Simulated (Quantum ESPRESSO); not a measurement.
Relaxation of cell and atoms of LiO (part 1 of 2)

System: LiO (P1, 4 atoms in the cell).
Method: Kohn-Sham DFT of a periodic cell, PW86PBE with D3, PseudoDojo 0.4 SR PBE stringent, no spin polarisation (Quantum ESPRESSO 7.5).

The structure derives from a Materials Project entry.

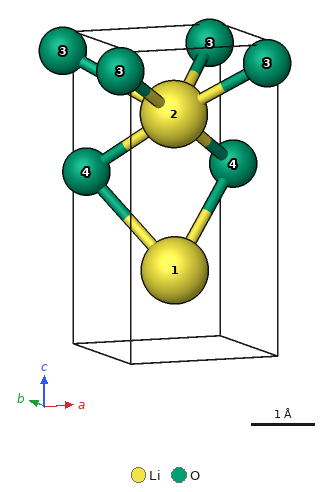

The input geometry (ball-and-stick view of the cell of the calculation, seen slightly off an axis; atoms are numbered from 1 in the order of the input). An atom can appear more than once, as a periodic image.

Results in brief:

- outcome: converged
- space group (tolerance 0.01 Å): P1 (1) → Pmmm (47)
- electrons treated: 18
- free energy: −1303.1657 eV
- Fermi energy: 4.371 eV
- gap on the k-point mesh: none (metallic)
- pressure: −1.71 GPa
- final volume: 30.01 Å³
- largest force (length of the vector) at the end: 0.003 eV/Å
- final cell: a = 2.624 Å, b = 2.253 Å, c = 5.076 Å, α = 90.00°, β = 90.00°, γ = 90.05°
- hardware: 1 thread of AMD EPYC (Zen 5), 16 GiB of memory available, shared host
- wall time: 4.3 min
- peak memory: 0.08 GiB

Remarks:

Settings chosen away from the usual ones: startingwfc set to random; cell_dofree set to 2Dxy. Further notes kept with the run: potentials made for another functional. Points of doubt noted for this run: coarse mesh; potentials made for another functional. The k-point mesh is coarse for a cell of this size, so the results may not be converged.

Input:
```
&CONTROL
  calculation = 'vc-relax'
  prefix = 'pwscf'
  outdir = './tmp'
  pseudo_dir = './pseudo'
  tprnfor = .true.
  tstress = .true.
  disk_io = 'low'
  nstep = 40
  forc_conv_thr = 0.0004
  etot_conv_thr = 1d-05
/
&SYSTEM
  ibrav = 0
  nat = 4
  ntyp = 2
  ecutwfc = 96
  nbnd = 15
  input_dft = 'pw86pbe'
  occupations = 'smearing'
  smearing = 'mp'
  degauss = 0.00367493
  vdw_corr = 'grimme-d3'
  dftd3_version = 3
/
&ELECTRONS
  conv_thr = 8d-10
  electron_maxstep = 120
  mixing_beta = 0.5
  startingwfc = 'random'
/
&IONS
  ion_dynamics = 'bfgs'
/
&CELL
  cell_dynamics = 'bfgs'
  press = 0
  press_conv_thr = 0.3
  cell_dofree = '2Dxy'
/
ATOMIC_SPECIES
Li     6.9400 Li.upf
O     15.9990 O.upf
CELL_PARAMETERS bohr
   4.7963535612    0.0000000000    0.0000000000
   0.0000000000    4.7963535612    0.0000000000
   0.0000000000    0.0000000000    9.5927071223
ATOMIC_POSITIONS bohr
Li     2.5155245107    2.7631553048    2.3912754993
Li     2.3082042864    2.3061968206    7.2645046316
O      4.5093046548    0.1474824521    8.9958732506
O      0.2596736705    4.3758724969    5.3301143283
K_POINTS automatic
4 4 2 0 0 0
```

Run as:
```bash
OMP_NUM_THREADS=1 pw.x -in pw.in > pw.out
```

What the program printed:
```
This program is part of the open-source Quantum ESPRESSO suite
     for quantum simulation of materials; please cite
         "P. Giannozzi et al., J. Phys.:Condens. Matter 21 395502 (2009);
         "P. Giannozzi et al., J. Phys.:Condens. Matter 29 465901 (2017);
         "P. Giannozzi et al., J. Chem. Phys. 152 154105 (2020);
          URL
     in publications or presentations arising from this work. More details at

     IMPORTANT: XC functional enforced from input :
     Exchange-correlation= PW86PBE
                           (   1   4  21   4   0   0   0)
     Any further DFT definition will be discarded
     Please, verify this is what you really want

     G-vector sticks info
     --------------------
     sticks:   dense  smooth     PW     G-vecs:    dense   smooth      PW
     Sum         697     697    213                27979    27979    4685

     Using Slab Decomposition

     bravais-lattice index     =            0
     lattice parameter (alat)  =       4.7964  a.u.
     unit-cell volume          =     220.6803 (a.u.)^3
     number of atoms/cell      =            4
     number of atomic types    =            2
     number of electrons       =        18.00
     number of Kohn-Sham states=           15
     kinetic-energy cutoff     =      96.0000  Ry
     charge density cutoff     =     384.0000  Ry
     scf convergence threshold =      8.0E-10
     mixing beta               =       0.5000
     number of iterations used =            8  plain     mixing
     energy convergence thresh.=      1.0E-05
     force convergence thresh. =      4.0E-04
     press convergence thresh. =      3.0E-01
     Exchange-correlation= PW86PBE
                           (   1   4  21   4   0   0   0)
     nstep                     =           40

     celldm(1)=   4.796354  celldm(2)=   0.000000  celldm(3)=   0.000000
     celldm(4)=   0.000000  celldm(5)=   0.000000  celldm(6)=   0.000000

     crystal axes: (cart. coord. in units of alat)
               a(1) = (   1.000000   0.000000   0.000000 )
               a(2) = (   0.000000   1.000000   0.000000 )
               a(3) = (   0.000000   0.000000   2.000000 )

     reciprocal axes: (cart. coord. in units 2 pi/alat)
               b(1) = (  1.000000  0.000000  0.000000 )
               b(2) = (  0.000000  1.000000  0.000000 )
               b(3) = (  0.000000  0.000000  0.500000 )

     PseudoPot. # 1 for Li read from file:
     Li.upf
     Pseudo is Norm-conserving, Zval =  3.0
     Generated using ONCVPSP code by D. R. Hamann
     Using radial grid of 1944 points,  4 beta functions with:
                l(1) =   0
                l(2) =   0
                l(3) =   1
                l(4) =   1

     PseudoPot. # 2 for O  read from file:
     O.upf
     Pseudo is Norm-conserving + core correction, Zval =  6.0
     Generated using ONCVPSP code by D. R. Hamann
     Using radial grid of  936 points,  5 beta functions with:
                l(1) =   0
                l(2) =   0
                l(3) =   1
                l(4) =   1
                l(5) =   2

     atomic species   valence    mass     pseudopotential
     Li                3.00     6.94000     Li( 1.00)
     O                 6.00    15.99900     O ( 1.00)

     No symmetry found

   Cartesian axes

     site n.     atom                  positions (alat units)
         1        Li     tau(   1) = (   0.5244660   0.5760950   0.4985611  )
         2        Li     tau(   2) = (   0.4812415   0.4808229   1.5145891  )
         3        O      tau(   3) = (   0.9401527   0.0307489   1.8755651  )
         4        O      tau(   4) = (   0.0541398   0.9123332   1.1112847  )

     --------------------------------------------
     DFT-D3 Dispersion Correction (3-body terms):
     --------------------------------------------
       Reference C6 values for interpolation:

         atom   Coordination number   C6
         Li         0.000          2326.89
         Li         0.987           170.64
         O          0.000            31.01
         O          0.993            25.63
         O          1.989            20.74

       Values used:

         atom   Coordination number  R0_AB[au]  C6      C8
         Li        12.499            3.303    170.64  12899.87
         Li        15.432            3.303    170.64  12899.87
         O          6.206            2.345     20.74    418.58
         O          5.993            2.345     20.74    418.58

         Molecular C6 ( Ry / a.u.^6 ) =      1131.81

     number of k points=    20  Methfessel-Paxton smearing, width (Ry)=  0.0037
                       cart. coord. in units 2pi/alat
        k(    1) = (   0.0000000   0.0000000   0.0000000), wk =   0.0625000
        k(    2) = (   0.0000000   0.0000000  -0.2500000), wk =   0.0625000
        k(    3) = (   0.0000000   0.2500000   0.0000000), wk =   0.1250000
        k(    4) = (   0.0000000   0.2500000  -0.2500000), wk =   0.1250000
        k(    5) = (   0.0000000  -0.5000000   0.0000000), wk =   0.0625000
        k(    6) = (   0.0000000  -0.5000000  -0.2500000), wk =   0.0625000
        k(    7) = (   0.2500000   0.2500000   0.0000000), wk =   0.1250000
        k(    8) = (   0.2500000   0.2500000  -0.2500000), wk =   0.1250000
        k(    9) = (   0.2500000  -0.5000000   0.0000000), wk =   0.1250000
        k(   10) = (   0.2500000  -0.5000000  -0.2500000), wk =   0.1250000
        k(   11) = (  -0.5000000  -0.5000000   0.0000000), wk =   0.0625000
        k(   12) = (  -0.5000000  -0.5000000  -0.2500000), wk =   0.0625000
        k(   13) = (   0.2500000   0.0000000   0.0000000), wk =   0.1250000
        k(   14) = (   0.2500000   0.0000000   0.2500000), wk =   0.1250000
        k(   15) = (  -0.5000000   0.0000000   0.0000000), wk =   0.0625000
        k(   16) = (  -0.5000000   0.0000000   0.2500000), wk =   0.0625000
        k(   17) = (  -0.2500000   0.2500000   0.0000000), wk =   0.1250000
        k(   18) = (  -0.2500000   0.2500000   0.2500000), wk =   0.1250000
        k(   19) = (  -0.5000000   0.2500000   0.0000000), wk =   0.1250000
        k(   20) = (  -0.5000000   0.2500000   0.2500000), wk =   0.1250000

     Dense  grid:    27979 G-vectors     FFT dimensions: (  30,  30,  60)

     Initial potential from superposition of free atoms

     starting charge      17.9909, renormalised to      18.0000
     Starting wfcs are random

     Self-consistent Calculation

     iteration #  1     ecut=    96.00 Ry     beta= 0.50
     Davidson diagonalization with overlap
     ethr =  1.00E-02,  avg # of iterations =  8.6

     total energy              =     -95.64144001 Ry
     estimated scf accuracy    <       0.22639980 Ry

     iteration #  2     ecut=    96.00 Ry     beta= 0.50
     Davidson diagonalization with overlap
     ethr =  1.26E-03,  avg # of iterations =  2.5

     total energy              =     -95.59419479 Ry
     estimated scf accuracy    <       0.72840095 Ry

     iteration #  3     ecut=    96.00 Ry     beta= 0.50
     Davidson diagonalization with overlap
     ethr =  1.26E-03,  avg # of iterations =  1.4

     total energy              =     -95.67818957 Ry
     estimated scf accuracy    <       0.55737732 Ry

     iteration #  4     ecut=    96.00 Ry     beta= 0.50
     Davidson diagonalization with overlap
     ethr =  1.26E-03,  avg # of iterations =  1.0

     total energy              =     -95.70857212 Ry
     estimated scf accuracy    <       0.00431616 Ry

     iteration #  5     ecut=    96.00 Ry     beta= 0.50
     Davidson diagonalization with overlap
     ethr =  2.40E-05,  avg # of iterations =  3.8

     total energy              =     -95.70851340 Ry
     estimated scf accuracy    <       0.00660957 Ry

     iteration #  6     ecut=    96.00 Ry     beta= 0.50
     Davidson diagonalization with overlap
     ethr =  2.40E-05,  avg # of iterations =  1.1

     total energy              =     -95.70893676 Ry
     estimated scf accuracy    <       0.00593164 Ry

     iteration #  7     ecut=    96.00 Ry     beta= 0.50
     Davidson diagonalization with overlap
     ethr =  2.40E-05,  avg # of iterations =  1.0

     total energy              =     -95.70920069 Ry
     estimated scf accuracy    <       0.00008183 Ry

     iteration #  8     ecut=    96.00 Ry     beta= 0.50
     Davidson diagonalization with overlap
     ethr =  4.55E-07,  avg # of iterations =  1.8

     total energy              =     -95.70920392 Ry
     estimated scf accuracy    <       0.00000074 Ry

     iteration #  9     ecut=    96.00 Ry     beta= 0.50
     Davidson diagonalization with overlap
     ethr =  4.12E-09,  avg # of iterations =  1.6

     total energy              =     -95.70920405 Ry
     estimated scf accuracy    <       0.00000083 Ry

     iteration # 10     ecut=    96.00 Ry     beta= 0.50
     Davidson diagonalization with overlap
     ethr =  4.12E-09,  avg # of iterations =  1.0

     total energy              =     -95.70920407 Ry
     estimated scf accuracy    <       0.00000004 Ry

[... 292 further cycles ...]
     iteration #  4     ecut=    96.00 Ry     beta= 0.50
     Davidson diagonalization with overlap
     ethr =  6.02E-11,  avg # of iterations =  1.9

     total energy              =     -95.78091274 Ry
     estimated scf accuracy    <          2.6E-10 Ry

     iteration #  5     ecut=    96.00 Ry     beta= 0.50
     Davidson diagonalization with overlap
     ethr =  1.42E-12,  avg # of iterations =  2.0

     total energy              =     -95.78091274 Ry
     estimated scf accuracy    <          3.7E-11 Ry

     iteration #  6     ecut=    96.00 Ry     beta= 0.50
     Davidson diagonalization with overlap
     ethr =  2.05E-13,  avg # of iterations =  1.9

     End of self-consistent calculation

          k = 0.0000 0.0000 0.0000 (  3493 PWs)   bands (ev):

   -39.2876 -39.2302 -13.6751 -12.9070  -0.1839   3.3769   3.7510   4.0963
     5.5275   5.9141  13.7617  14.3373  19.7872  20.5668  21.4920

          k = 0.0000 0.0000-0.2500 (  3526 PWs)   bands (ev):

   -39.2601 -39.2579 -13.3170 -13.3158   1.5819   1.5847   3.7203   3.7213
     5.7165   5.7172  14.4067  14.4083  19.8279  19.8366  22.8896

          k = 0.0004 0.2817 0.0000 (  3515 PWs)   bands (ev):

   -39.2177 -39.1673 -12.9322 -12.0816   0.3463   2.3311   2.7926   3.9340
     4.2569   4.5204  13.9610  16.4104  18.7873  20.6447  22.0171

          k = 0.0004 0.2817-0.2500 (  3518 PWs)   bands (ev):

   -39.1937 -39.1915 -12.5371 -12.5358   2.1117   2.1145   2.5571   2.5579
     4.2168   4.2177  15.3977  15.4009  19.7639  19.7673  21.4418

          k =-0.0009-0.5633 0.0000 (  3490 PWs)   bands (ev):

   -39.1471 -39.1039 -11.9842 -11.0152  -0.4365   0.0407   0.9515   4.5606
     4.8178   4.9808  13.6760  17.3745  17.9128  19.5890  21.1336

          k =-0.0009-0.5633-0.2500 (  3504 PWs)   bands (ev):

   -39.1266 -39.1245 -11.5364 -11.5350  -0.2057  -0.2049   2.7075   2.7102
     4.7656   4.7663  15.6403  15.6455  19.3643  19.3690  20.6290

          k = 0.2423 0.2817 0.0000 (  3515 PWs)   bands (ev):

   -39.1984 -39.1514 -12.6138 -11.7172   0.6230   2.0026   2.5002   2.5724
     3.2829   4.4717  15.6339  16.8040  17.1445  18.2990  19.5873

          k = 0.2423 0.2817-0.2500 (  3498 PWs)   bands (ev):

   -39.1760 -39.1738 -12.1979 -12.1966   2.2542   2.2553   2.4174   2.4197
     2.8536   2.8548  16.6024  16.6086  18.7865  18.7881  19.0230

          k = 0.2410-0.5633 0.0000 (  3500 PWs)   bands (ev):

   -39.1310 -39.0901 -11.6054 -10.7166  -0.2838   0.5260   1.4944   2.6141
     3.6314   4.9704  15.6981  15.7965  15.9424  16.8611  18.9874

          k = 0.2410-0.5633-0.2500 (  3512 PWs)   bands (ev):

   -39.1116 -39.1094 -11.1918 -11.1905   0.0992   0.1003   2.8241   2.8259
     3.3874   3.3895  16.0169  16.0228  17.4572  17.4587  18.3738

          k =-0.4846-0.5634 0.0000 (  3476 PWs)   bands (ev):

   -39.1147 -39.0761 -11.1745 -10.3870  -0.1250   1.0173   1.0900   2.1433
     2.4169   5.1284  13.8603  14.7031  14.8577  17.2341  17.8278

          k =-0.4846-0.5634-0.2500 (  3496 PWs)   bands (ev):

   -39.0965 -39.0943 -10.8051 -10.8038   0.4316   0.4331   1.6464   1.6479
     3.5569   3.5599  15.8102  15.8116  15.8457  15.8522  17.1823

          k = 0.2418 0.0001 0.0000 (  3515 PWs)   bands (ev):

   -39.2653 -39.2123 -13.3993 -12.5041  -0.1030   1.4710   1.9474   4.0145
     5.6866   6.0265  14.7360  16.7623  17.9747  19.4352  20.0952

          k = 0.2418 0.0001 0.2500 (  3518 PWs)   bands (ev):

   -39.2399 -39.2377 -12.9845 -12.9832   1.6171   1.6192   1.8300   1.8314
     5.8532   5.8539  16.3058  16.3102  19.4443  19.4508  19.6867

          k =-0.4837-0.0001 0.0000 (  3490 PWs)   bands (ev):

   -39.2428 -39.1943 -13.0923 -12.0423  -0.0697  -0.0217   0.2135   4.2965
     5.8516   6.1415  14.8615  16.4439  18.9859  19.4007  19.5373

          k =-0.4837-0.0001 0.2500 (  3504 PWs)   bands (ev):

   -39.2196 -39.2175 -12.6100 -12.6085   0.0693   0.0700   1.9190   1.9218
     5.9942   5.9947  17.2897  17.2988  18.0936  18.0992  19.7621

          k =-0.2414 0.2816 0.0000 (  3515 PWs)   bands (ev):

   -39.1984 -39.1514 -12.6143 -11.7192   0.6245   2.0071   2.5030   2.5823
     3.2853   4.4704  15.6263  16.8111  17.1262  18.2932  19.6038

          k =-0.2414 0.2816 0.2500 (  3498 PWs)   bands (ev):

   -39.1761 -39.1739 -12.1991 -12.1977   2.2580   2.2591   2.4204   2.4227
     2.8569   2.8581  16.5923  16.5986  18.7738  18.7752  19.0435

          k =-0.4832 0.2815 0.0000 (  3500 PWs)   bands (ev):

   -39.1790 -39.1354 -12.2570 -11.3079   0.4388   0.9252   1.1739   2.6719
     3.5129   4.6966  15.0807  16.9671  17.1196  17.4230  18.5327

          k =-0.4832 0.2815 0.2500 (  3512 PWs)   bands (ev):

   -39.1583 -39.1562 -11.8173 -11.8159   0.7871   0.7881   2.5215   2.5239
     3.2263   3.2279  16.8988  16.9033  17.5923  17.6004  18.0383

     the Fermi energy is     4.3716 ev

!    total energy              =     -95.78091274 Ry
     estimated scf accuracy    <          2.6E-12 Ry
     smearing contrib. (-TS)   =       0.00003262 Ry
     internal energy E=F+TS    =     -95.78094536 Ry

     The total energy is F=E-TS. E is the sum of the following terms:
     one-electron contribution =     -23.54876387 Ry
     hartree contribution      =      18.77739695 Ry
     xc contribution           =     -23.88874464 Ry
     ewald contribution        =     -67.07282976 Ry
     DFT-D3 Dispersion         =      -0.04800403 Ry

     convergence has been achieved in   6 iterations

     Forces acting on atoms (cartesian axes, Ry/au):

     atom    1 type  1   force =     0.00005582   -0.00004087    0.00003116
     atom    2 type  1   force =    -0.00005328    0.00006607   -0.00000459
     atom    3 type  2   force =     0.00006191   -0.00000225    0.00011316
     atom    4 type  2   force =    -0.00006446   -0.00002296   -0.00013973

     Total force =     0.000232     Total SCF correction =     0.000001

     Computing stress (Cartesian axis) and pressure

          total   stress  (Ry/bohr**3)                   (kbar)     P=      -17.04
   0.00000218   0.00000198   0.00000000            0.32        0.29        0.00
   0.00000198   0.00000038   0.00000000            0.29        0.06        0.00
   0.00000000   0.00000000  -0.00035015            0.00        0.00      -51.51

     Energy error            =      4.8E-07 Ry
     Gradient error          =      1.4E-04 Ry/Bohr
     Cell gradient error     =      3.2E-01 kbar

     number of scf cycles    =  39
     number of bfgs steps    =  37

     enthalpy           old  =     -95.7809122659 Ry
     enthalpy           new  =     -95.7809127444 Ry

     CASE: enthalpy          _new < enthalpy          _old

     new trust radius        =       0.0014949502 bohr
     new conv_thr            =            8.0E-12 Ry

     new unit-cell volume =    202.48559 a.u.^3 (    30.00527 Ang^3 )
     density =      2.53896 g/cm^3

CELL_PARAMETERS (bohr)
   4.958187511  -0.005940787   0.000000000
   0.001081125   4.257256854   0.000000000
   0.000000000   0.000000000   9.592707122
```
